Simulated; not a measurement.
# How the atoms sit in BaTiO₃

BaTiO₃ in the tetragonal space group P4mm, a = 3.956 Å and c = 4.044 Å. This is the relaxed structure, by PBEsol.

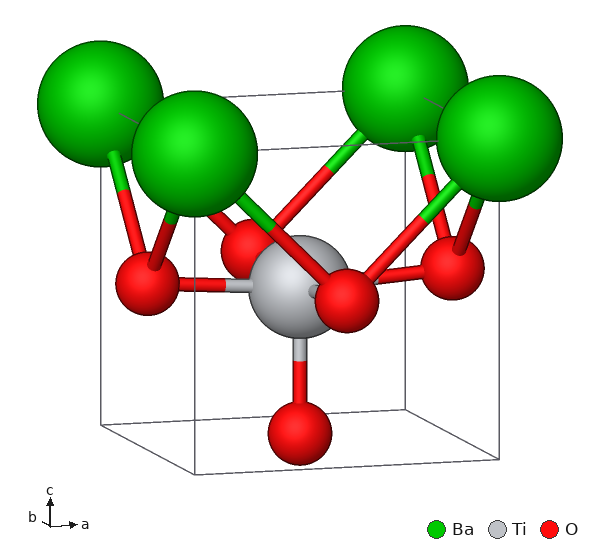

An atom on a face belongs half to this cell, one on an edge a quarter and one at a corner an eighth, since the neighbouring cells share it. That gives:

| element | place | drawn | share of each | atoms |
| --- | --- | --- | --- | --- |
| Ba | on an edge | 4 | 1/4 | 1 |
| Ti | inside | 1 | 1 | 1 |
| O | on a face | 4 | 1/2 | 2 |
| O | inside | 1 | 1 | 1 |

So the cell holds 1 Ba, 1 Ti and 3 O, which is one formula unit of BaTiO₃.

Its volume is 63.27 Å³ and the atoms in it weigh 233.19 u, so the density is 233.19 × 1.6605 / 63.27 = 6.12 g/cm³.

Run time: 15 s on 8 threads of Arm Neoverse V1, shared host (cell relaxation, PBEsol, BaTiO3, 5 atoms, k-mesh 6×6×6, cutoff 420 eV).
